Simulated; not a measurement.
# AlSnH4F: single-point calculation

System: AlSnH4F, SMILES [F][AlH][SnH3].
Method: RHF-CCSD(T), frozen core/def2-TZVPP.

The geometry is a minimum found at another level. The geometry comes from this level: PBE0-D4/def2-TZVP.

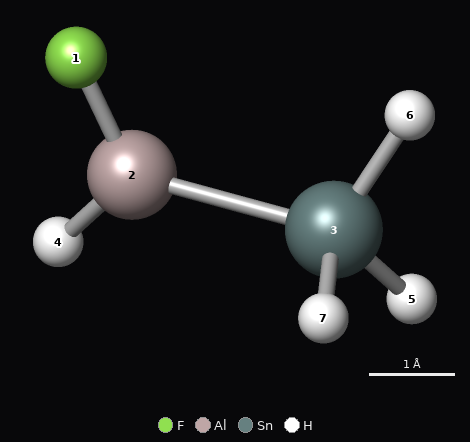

The structure (ball-and-stick view, seen at a tilt; atoms are numbered from 1 in the order of the input). Sticks mark near contacts.

### Key numbers

```json
{"quantity": "outcome", "value": "converged"}
{"quantity": "total energy", "value": "−15179.9859 eV"}
{"quantity": "mean-field energy", "value": "−15160.7607 eV"}
{"quantity": "CCSD correlation", "value": "−18.7224 eV"}
{"quantity": "(T) correction", "value": "−0.5028 eV"}
{"quantity": "T1 diagnostic", "value": "0.014"}
{"quantity": "SCF solution under orbital rotations", "value": "stable"}
{"quantity": "hardware", "value": "2 threads of Arm Neoverse V1, 23 GiB of memory available, shared host"}
{"quantity": "wall time", "value": "64 s (CPU time 2.1 min)"}
{"quantity": "peak memory", "value": "1.8 GiB"}
```

### The input
```yaml
crystal:
  periodic: [false, false, false]
  atoms:
    - {symbol: F, position_ang: [-0.679423, -2.097363, 1.562079]}
    - {symbol: Al, position_ang: [-0.561527, -1.437534, 0.051856]}
    - {symbol: Sn, position_ang: [0.386834, 1.033689, -0.082324]}
    - {symbol: H, position_ang: [-1.017737, -2.358529, -1.150532]}
    - {symbol: H, position_ang: [-0.299070, 1.901322, -1.387033]}
    - {symbol: H, position_ang: [0.092272, 1.929520, 1.340945]}
    - {symbol: H, position_ang: [2.078660, 1.028895, -0.334990]}
basis:
  gaussian: {orbitals: def2-TZVPP}
correlation: {method: ccsd_t}
```

Run as:
```bash
dft run in.yaml --threads 2 --pin off --events-out ev --progress --plain --max-ram 4352MiB
```

### What the program printed
```
Functional definition: HF
  name "HF"
  cite "Fock, Z. Phys. 61, 126 (1930) doi:10.1007/BF01340294"
  parent pbe
  exchange = exact_x
  correlation = 0
1224 factors; integrals over basis functions are off by at most 1.1e-3 eV
mean field evaluation 1: about -15158.3112 eV, gradient 3.2e1 eV
mean field evaluation 2: about -15158.4099 eV, gradient 3.3e1 eV
mean field evaluation 4: about -15160.7149 eV, gradient 2.3e0 eV
mean field evaluation 8: about -15160.7606 eV, gradient 1.6e-1 eV
mean field evaluation 16: about -15159.8727 eV, gradient 2.3e1 eV
mean field -15160.76066590 eV, -557.1476781390 hartree, gradient 3.1e-6 eV, S^2 0.000000; 0 other end points of the search recorded, 0 dependent functions left out
10 core orbitals not correlated: weight in the atoms' cores, before any rotation towards them, 1.000 or more for the frozen orbitals, at most 0.000 for the correlated occupied ones
reference -15160.76066590 eV, -557.1476781390 hartree; 14, 14 occupied and 155, 155 virtual orbitals, 1224 factors
second order -18.14009973 eV of doubles, -0.00000000 eV of singles
cycle   1  -18.15143332 eV  change   -1.1e-2 eV  update   1.0e-1
cycle   2  -18.63773730 eV  change   -4.9e-1 eV  update   3.2e-2
cycle   3  -18.73641674 eV  change   -9.9e-2 eV  update   1.8e-2
cycle   4  -18.72577144 eV  change    1.1e-2 eV  update   4.7e-3
cycle   5  -18.72208246 eV  change    3.7e-3 eV  update   1.9e-3
cycle   6  -18.72263833 eV  change   -5.6e-4 eV  update   5.8e-4
cycle   7  -18.72249459 eV  change    1.4e-4 eV  update   2.1e-4
cycle   8  -18.72239499 eV  change    1.0e-4 eV  update   6.5e-5
cycle   9  -18.72241762 eV  change   -2.3e-5 eV  update   2.7e-5
cycle  10  -18.72243687 eV  change   -1.9e-5 eV  update   9.4e-6
```

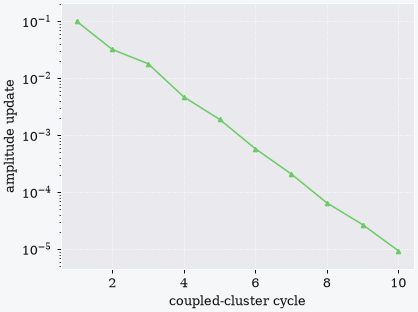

Convergence of the coupled-cluster equations: amplitude update against the coupled-cluster cycle. The residual falls at every step.

```
perturbative correction -0.50284046 eV, -0.0184790461 hartree
Total energy: -15179.98594323 eV, -557.8541940497 hartree
```
